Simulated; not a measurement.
# Energies of collinear orders in MnSe

MnSe, cubic, space group Fm3̄m (No. 225), a = 5.440 Å. Several collinear patterns were run to self-consistency, and a Heisenberg model was made from the exchange couplings of one of them. Level: PBEsol+U, with U = 3.2 eV on Mn d.

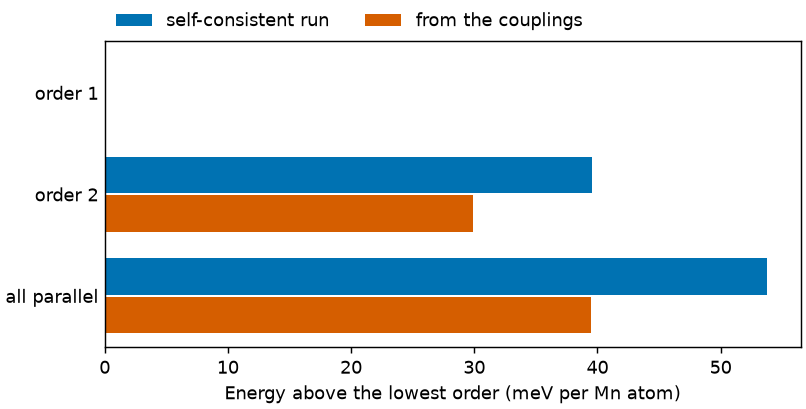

The table tells how many Mn neighbours at a given distance are antiparallel, for the strongest couplings that tell these orders apart (J in meV). Turning one neighbour from parallel to antiparallel adds 2J to the energy per atom.

| order | of 6 at 5.44 Å (J = −2.63) | of 24 at 6.66 Å (J = −0.16) | of 24 at 8.60 Å (J = −0.14) | self-consistent (meV) | from couplings (meV) |
| --- | --- | --- | --- | --- | --- |
| order 1 | 6 | 12 | 12 | 0.00 | 0.00 |
| order 2 | 0 | 16 | 16 | 39.6 | 29.9 |
| all parallel | 0 | 0 | 0 | 53.8 | 39.5 |

Of the three collinear orders, order 1 is lowest, 39.6 meV under order 2. By the couplings that comes mainly from the neighbours at 5.44 Å, of which 6 point the other way in order 1 and none in order 2. The parallel order costs the most, 53.8 meV. Other patterns weren't tried. The couplings, taken from small rotations in the lowest state, give these energies only roughly: they are off by up to 14.3 meV. The measured Néel temperature is about 130 K (arXiv:1410.6562).

Values given without a source come from calculations.

Wall times of the underlying runs (PBEsol+U, spin-polarised, MnSe, cutoff 420 eV), all on 2 threads of Arm Neoverse V1, shared host:

| run | atoms | k-mesh | wall time |
| --- | --- | --- | --- |
| SCF | 2 | 10×10×10 | 3.9 s |
| SCF | 4 | 10×5×10 | 9.4 s |
| SCF | 4 | 10×10×5 | 37 s |
| SCF, exchange couplings and bands, from a saved state | 4 | 10×10×5 | 16 min |

Each time is that of one step. Some steps read the files of earlier runs, which need not all be listed here.
